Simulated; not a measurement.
**Moving the knobs of a GW run on GaAs (F-43m)**

A base run on GaAs (F-43m), then changed inputs.

Calculated with an electronic-structure code; G0W0 on PBE, plane waves, PAW.

**1. The starting structure**

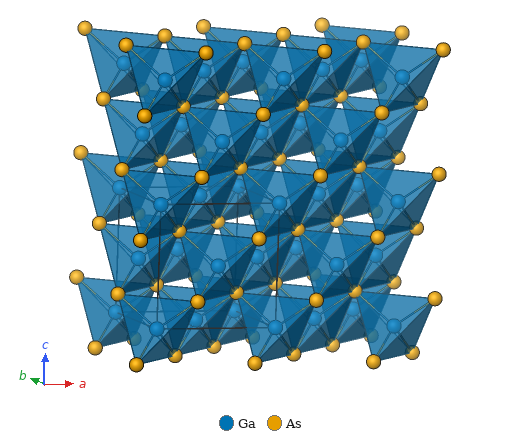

Start, viewed slightly off an axis; gallium blue, arsenic orange. 2×1×2 cells are drawn. This picture shows the conventional cell, with its axes. Some periodic images of atoms are drawn too.

The cell and positions come from the Crystallography Open Database and are kept as given unless a step says otherwise. The default PAW set here is soft_1. Its files were made with PBE.

**2. The base run: 4×4×4 mesh, 134 empty bands, screening to 120 eV**

Now the one-shot GW correction: screening in the RPA, then the self-energy of the levels asked for.

Contents of input.yaml:

```yaml
crystal:
  lattice:
    - [0.0, 2.82685, 2.82685]
    - [2.82685, 0.0, 2.82685]
    - [2.82685, 2.82685, 0.0]
  atoms:
    - { symbol: Ga, position: [0.0, 0.0, 0.0] }
    - { symbol: As, position: [0.25, 0.25, 0.25] }
kpoints:
  mp_grid: { grid: [4, 4, 4] }
hamiltonian:
  xc: pbe
  pseudopotentials: { kind: paw, paw: { folder: "./paw" } }
scf:
  occupations: { method: fixed }
gw:
  n_empty_bands: 134
  ecut_chi: 120
  qp_bands: [v2, c2]
  qp_kpoints: band_edges
  screening: { model: contour_deformation }
```

Launch:

```sh
$ dft run input.yaml --threads 3 --pin off --max-ram 92160MiB --backend cuda --events-out ev --progress --plain --runs-dir out --devices 1 --max-vram 13GiB
```

Numbers of over 12 decimals in the logs are rounded to 6 here.

Output:

```text
GPUs: using 1 of 1 available (devices: 1).
Engine: dft, x86_64-unknown-linux-gnu
Pseudopotentials: kind: paw
Pseudopotential: Ga, paw, valence charge 13, recommended cutoff 420 eV (normal), <dir>
Pseudopotential: As, paw, valence charge 15, recommended cutoff 420 eV (normal), <dir>
Functional definition: PBE
  parameter kappa = 0.804
  parameter beta = 0.066725
  exchange = pbe_x(kappa = kappa, mu = beta*pi^2/3)
  correlation = pbe_c(beta = beta)
device memory: the entry about to start is reckoned to put 0.8 GiB on a device that reports 76.5 GiB free (of which the cap on the GPU budget leaves the run 13.0 GiB)
GPU FFT provider: cuFFT
GPU libraries: cuBLAS 13.8.2, cuFFT 12.4.0, cuSOLVER 12.3.4
Crystal: 2 atoms, lattice volume = 45.179 Å³
Basis set: ecut = 420 eV, 893 PW (Γ)
Bands: 18, of which v1, the nominal top of the filled ones, is band 14 counted from 1 (13 counted from 0)
Symmetry: 24 space group operations
Space group: F-43m (ITA 216), of the structure as read, at distance tolerance 3.6e-5 Å
k-points: 8 of 64 (time reversal used)
Non-local potential: Ga, projectors of the file, l = 0: 2, l = 1: 2, l = 2: 3, l = 3: 1
Non-local potential: As, projectors of the file, l = 0: 2, l = 1: 2, l = 2: 3, l = 3: 1
PAW form: soft (Blöchl's): semilocal exchange-correlation on the pseudo side does not see the compensation charge
PAW one-centre angular grid: Ga, 590 points (default); XC on 64 Gauss nodes
PAW one-centre angular grid: As, 590 points (default); XC on 64 Gauss nodes
Initial density: superposition of atomic densities (chi_scale 0.1, normalization cell, long waves kept (reshape's long-wave potential 0.00 eV rms))
Initial wavefunctions: pseudopotential atomic-orbital guess
GPU buffer pool allocated for 19683 grid points (all kernels)
GPU transforms: local potential and band sums: pruned to the plane-wave sphere, on 25×27×27
Functional: x = pbe(κ = 0.804, μ = 0.219515), c = pbe(β = 0.066725)
SCF iter   1: F=—  HF=-8639.764876 eV  |F-HF|=—  |Δ(HF+E_count)|=         —  Δρ=4.60e-2  dr2=5.43e-1  ethr=3.10e-3  ⟨swp⟩=4.5  Hψ=622  notcnv=0  defer=10
preconditioner: auto → none  [insulator: Δε(μ)=0.521 eV  Ē_g=15.649 eV  n_scr=14 (ndim 8)  ℏωp=23.4 eV  f_vac=0.001  ε∞_Penn≈3.2]
SCF iter   2: F=—  HF=-8639.685823 eV  |F-HF|=—  |Δ(HF+E_count)|=   7.91e-2  Δρ=1.98e-2  dr2=9.93e-2  ethr=1.94e-3  ⟨swp⟩=2.0  Hψ=229  notcnv=0  defer=11
SCF iter   3: F=—  HF=-8639.679029 eV  |F-HF|=—  |Δ(HF+E_count)|=   6.79e-3  Δρ=5.60e-3  dr2=7.02e-3  ethr=3.55e-4  ⟨swp⟩=2.2  Hψ=243  notcnv=0  defer=10
SCF iter   4: F=—  HF=-8639.672949 eV  |F-HF|=—  |Δ(HF+E_count)|=   6.08e-3  Δρ=9.07e-4  dr2=1.52e-4  ethr=2.51e-5  ⟨swp⟩=2.5  Hψ=244  notcnv=0  defer=12
[...]
E_nonlocal   = -485.743421
  E_hartree    = 2134.173457
  E_xc         = -133.939773
  E_vxc        = -130.045653  (∫ρ·V_xc dr)
  E_paw        = -4005.725649  (= ΣΔE_a)
  E_vpaw       = -520.686171  (= ΣTr[D̂ρ^β])
  E_aug_tail   = -0.000239  (compensation charges beyond the density's cutoff)
  E_ewald      = -2698.727786
  E_smearing   = -0.000000  (= −TS)
  E_closure    = 0.000000  (closes the sum)
  Σ components = -8639.673071   (vs F -8639.673071, Δ=0.00e0)
--- Band table (eV; the first three rows and the last of 8) ---
  k-point 0: bands = [... 10 lower, -4.7569, 7.9723, 7.9723, 7.9723, 8.4793, 11.6785, 11.6785, 11.6785]
  k-point 1: bands = [... 10 lower, -4.0637, 3.8250, 7.2901, 7.2901, 9.4073, 12.5477, 12.5477, 13.9238]
  k-point 2: bands = [... 10 lower, -2.9882, 1.3203, 6.8251, 6.8251, 8.9575, 12.5878, 12.5878, 15.7167]
  k-point 7: bands = [... 10 lower, -2.1869, 1.3227, 4.4292, 4.6184, 12.5822, 12.6837, 13.3590, 14.0055]
--- G₀W₀: contour deformation, 8 samples at zero and on the imaginary axis and 2 off it, 64 q-points, 134 empty bands' worth ---
  eigenvalues of the whole cell's RPA ε∞ on this k-mesh (on a slab, of 1 + 4πα/V) = 140.3700, 140.3700, 140.3700; static W/v taken at q = 0 is 0.007124
  bands read: the sum over 148 bands ends inside a degenerate multiplet in 4 slots, whose members it reads at an even weight; the widest, k=0: bands 148 to 150 (counted from 1) at 1/3 each
  gw.qp_kpoints: band_edges: 5 of 8 stored k-points solved, in 1 pass; an edge of the gap read off the rows below is read off those points alone
    valence top: of the k-points left out ik 5 came nearest to being solved in a further pass, in band 14 (counted from 1, as in the quasiparticle table): it holds the edge there only if its correction is more favourable than any solved in that band by at least 1.226 eV; those differ by 0.089 eV
    conduction bottom: of the k-points left out ik 4 came nearest to being solved in a further pass, in band 15 (counted from 1, as in the quasiparticle table): it holds the edge there only if its correction is more favourable than any solved in that band by at least 1.178 eV; those differ by 0.501 eV
    ik  band        ε_KS         Σx   Σc(E_QP)       V_xc       Z   E_QP_lin       E_QP  E_QP is
     0    13      7.9723   -17.1616     1.3670   -15.3223  0.7575     7.4892     7.5000  root
     0    14      7.9723   -17.1616     1.3670   -15.3223  0.7575     7.4892     7.5000  root
     0    15      8.4793   -11.6241    -4.1055   -16.0509  0.7665     8.8043     8.8006  root
     0    16     11.6785    -7.7325    -4.4128   -12.1841  0.7548    11.7174    11.7174  root
     1    13      7.2901   -16.6131     1.5118   -14.6082  0.7533     6.7835     6.7969  root
     1    14      7.2901   -16.6131     1.5118   -14.6082  0.7533     6.7835     6.7969  root
     1    15      9.4073    -9.5859    -4.0843   -13.8137  0.7654     9.5515     9.5508  root
     1    16     12.5477    -7.8020    -4.6336   -12.4777  0.7511    12.5899    12.5898  root
[...]
6    13      5.2848   -15.7949     2.2219   -13.0122  0.7282     4.7071     4.7240  root
     6    14      5.2848   -15.7949     2.2219   -13.0122  0.7282     4.7071     4.7240  root
     6    15      9.4175    -6.7456    -3.8787   -10.4445  0.7757     9.2386     9.2377  root
     6    16      9.6179    -8.0198    -3.9200   -11.8818  0.7696     9.5600     9.5599  root
[key lines of the parts left out:]
SCF converged after 7 iterations
Free energy (F): -8639.673071 eV
Fermi energy:    7.972274 eV
```

Run time: 14 s. Hardware: 1 × NVIDIA H100 80GB HBM3 (shared by 6 runs) with 3 threads of AMD EPYC 7R13 (Zen 3), shared host; peak memory 1.1 GiB; 5.4 s of CPU time.

This step gave:

```
bands summed                                 : 148
RPA ε∞ on this mesh (eigenvalues)            : 140.4, 140.4, 140.4
plane waves in the screening matrix          : 137
q-points in the mesh                         : 64
G0W0 gap on the mesh                         : 1.301 eV
k of the valence top                         : 0, 0, 0
k of the conduction bottom                   : 0, 0, 0
starting gap on the mesh                     : 0.5070 eV
Z at the valence top                         : 0.7575
Z at the conduction bottom                   : 0.7665
least direct G0W0 gap on the computed points : 1.301 eV
```

The gap on the mesh goes from 0.51 eV to 1.30 eV, a correction of +0.79 eV. Between the two edge states, bare exchange in place of the xc potential would open the gap by 6.27 eV, and correlation takes back 5.47 eV.

**3. Variant: wider window of levels**

input.yaml: that of step 2 with these lines changed.

```diff
@@ -16,6 +16,6 @@
 gw:
-  n_empty_bands: 134
-  ecut_chi: 120
-  qp_bands: [v2, c2]
-  qp_kpoints: band_edges
+  n_empty_bands: 102
+  ecut_chi: 100
+  qp_bands: [v6, c4]
+  qp_kpoints: [[0, 0, 0]]
   screening: { model: contour_deformation }
```

Output:

```text
GPUs: using 1 of 1 available (devices: 1).
[...]
GPU FFT provider: cuFFT
GPU libraries: cuBLAS 13.8.2, cuFFT 12.4.0, cuSOLVER 12.3.4
Crystal: 2 atoms, lattice volume = 45.179 Å³
Basis set: ecut = 420 eV, 893 PW (Γ)
Bands: 18, of which v1, the nominal top of the filled ones, is band 14 counted from 1 (13 counted from 0)
Symmetry: 24 space group operations
[...]
k-points: 8 of 64 (time reversal used)
[...]
GPU buffer pool allocated for 19683 grid points (all kernels)
[...]
SCF iter   1: F=—  HF=-8639.764876 eV  |F-HF|=—  |Δ(HF+E_count)|=         —  Δρ=4.60e-2  dr2=5.43e-1  ethr=3.10e-3  ⟨swp⟩=4.5  Hψ=622  notcnv=0  defer=10
[...]
SCF iter   7: F=-8639.673071 eV  HF=-8639.673071 eV  |F-HF|=6.45e-8  |Δ(HF+E_count)|=   4.22e-7  Δρ=1.14e-5  dr2=4.49e-8  ethr=3.57e-10  ⟨swp⟩=4.0  Hψ=685  notcnv=0
SCF 1 converged in 7 iterations: F = -8639.673071 eV  dr2 = 4.49e-8
[...]
NSCF: frozen V_eff on 8 k-points
[...]
G₀W₀ screening: q 1/8
[... further progress lines ...]
[...]
SCF converged after 7 iterations
Free energy (F): -8639.673071 eV
[...]
Internal energy: -8639.673071 eV  (E = F + TS)
E sigma→0 (E₀):  -8639.673071 eV
Fermi energy:    7.972274 eV
[...]
--- Band table (eV; the first three rows and the last of 8) ---
  k-point 0: bands = [... 10 lower, -4.7569, 7.9723, 7.9723, 7.9723, 8.4793, 11.6785, 11.6785, 11.6785]
  k-point 1: bands = [... 10 lower, -4.0637, 3.8250, 7.2901, 7.2901, 9.4073, 12.5477, 12.5477, 13.9238]
  k-point 2: bands = [... 10 lower, -2.9882, 1.3203, 6.8251, 6.8251, 8.9575, 12.5878, 12.5878, 15.7167]
  k-point 7: bands = [... 10 lower, -2.1869, 1.3227, 4.4292, 4.6184, 12.5822, 12.6837, 13.3590, 14.0055]
[...]
`?` marks the rows in doubt; gw_qp.tsv's column doubts and the gw_qp event give each row's grounds
[...]
0     9     -6.7884   -56.9001    10.6942   -43.5446  0.6791    -9.5616    -9.4497  root ?
     0    10     -6.7884   -56.9001    10.6942   -43.5446  0.6791    -9.5616    -9.4497  root ?
     0    11     -4.7569   -20.9915     6.6695   -13.9998  0.6202    -5.0839    -5.0790  root
     0    12      7.9723   -17.1616     1.4337   -15.3223  0.7576     7.5597     7.5666  root
     0    13      7.9723   -17.1616     1.4337   -15.3223  0.7576     7.5597     7.5666  root
     0    14      7.9723   -17.1616     1.4337   -15.3223  0.7576     7.5597     7.5666  root
     0    15      8.4793   -11.6241    -4.0129   -16.0509  0.7665     8.9004     8.8932  root
     0    16     11.6785    -7.7325    -4.3647   -12.1841  0.7528    11.7657    11.7654  root
     0    17     11.6785    -7.7325    -4.3647   -12.1841  0.7528    11.7657    11.7654  root
     0    18     11.6785    -7.7325    -4.3647   -12.1841  0.7528    11.7657    11.7654  root
```

The job ended after 22 s (1 × NVIDIA H100 80GB HBM3 (shared by 6 runs) with 3 threads; peak memory 1 GiB; 4.3 s of CPU time).

Absolute levels on the run's own zero. QP, by row:

```
k index  band  KS (eV)  Sigma_x (eV)  Sigma_c (eV)  Vxc (eV)       Z  QP linearised (eV)  QP (eV)  source          doubts
      0     9   -6.788         -56.9         10.69    -43.54  0.6791              -9.562    -9.45    root  energies_apart
      0    10   -6.788         -56.9         10.69    -43.54  0.6791              -9.562    -9.45    root  energies_apart
      0    11   -4.757        -20.99          6.67       -14  0.6202              -5.084   -5.079    root                
      0    12    7.972        -17.16         1.434    -15.32  0.7576                7.56    7.567    root                
      0    13    7.972        -17.16         1.434    -15.32  0.7576                7.56    7.567    root                
      0    14    7.972        -17.16         1.434    -15.32  0.7576                7.56    7.567    root                
      0    15    8.479        -11.62        -4.013    -16.05  0.7665                 8.9    8.893    root                
      0    16    11.68        -7.732        -4.365    -12.18  0.7528               11.77    11.77    root                
      0    17    11.68        -7.732        -4.365    -12.18  0.7528               11.77    11.77    root                
      0    18    11.68        -7.732        -4.365    -12.18  0.7528               11.77    11.77    root
```

Against the base:

```
              setting        base      variant
          empty bands         134          102
screening cutoff (eV)         120          100
         levels asked    v2 to c2     v6 to c4
         points asked  band edges  [[0, 0, 0]]
```

**4. Summary of results**

```json
{
 "base": "1.30 eV, 14 s",
 "wider window of levels": "direct gap at the listed points 1.33 eV, 22 s"
}
```

Wider window of levels: only the listed points were computed; the least direct gap there is 1.33 eV, with empty bands, screening cutoff, levels asked and points asked changed against the base. All runs here use a coarse mesh and modest cutoffs; they test settings and are not final values. The 4×4×4 mesh is coarse for this cell (its supercell is 16 Å along the shortest edge). The RPA ε∞ on it, from the PBE start, is 140.37; such meshes misread the long-range screening, most where the gap is narrow. On this mesh the RPA ε∞ passes 90, more than nearly any semiconductor shows; a coarse mesh does this where one point with a narrow direct gap carries much weight. The screening is then too strong, and the G0W0 gap should not be taken as the material's. The many-body steps are scalar-relativistic: spin-orbit coupling is not in them.

[Paths, hosts, dates, memory and timing lines, banners, echoed tables and standing remarks are left out of the program output.]

[Logs are printed without paths, hosts, clocks, repeated set-up lines and the standing remarks that a program may print on its own settings, such as how far it seeks lower states.]

[Runs of the session that timed out or met a known fault of the program may be left out.]

[Cells called generated may have been cut or substituted from an entry of the Crystallography Open Database or the Materials Project.]

[Hosts, paths, dates, database ids (printed as entryN), source tags and the programs' standing remarks are cut or masked in the printed files.]
